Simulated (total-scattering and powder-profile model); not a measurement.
# CdAs: how vibrations blur the distances

CdAs (space group Pbca, No. 61), with a = 6.034 Å, b = 7.873 Å and c = 8.093 Å (computed by DFT). G(r) was computed for X-rays from the same positions with three strengths of thermal motion, and cut at Q = 24 Å⁻¹.

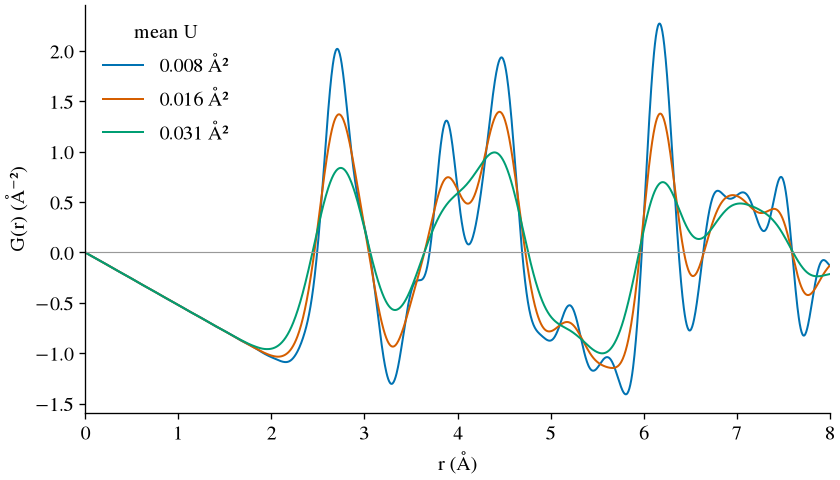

The highest peak shown, at 6.17 Å, sinks from 2.3 to 0.7 Å⁻² as the mean square displacement of the atoms (along one direction) goes from 0.008 to 0.031 Å². A pair's distance spreads by the displacements of both atoms, so its peak has the variance Uᵢ + Uⱼ; the number of pairs, and with it the area, stays. In this model the atoms move independently. Real neighbours move partly together, which keeps the first peaks sharper. The structure is taken as given: this run doesn't tell whether it is the form that the compound takes at room conditions.
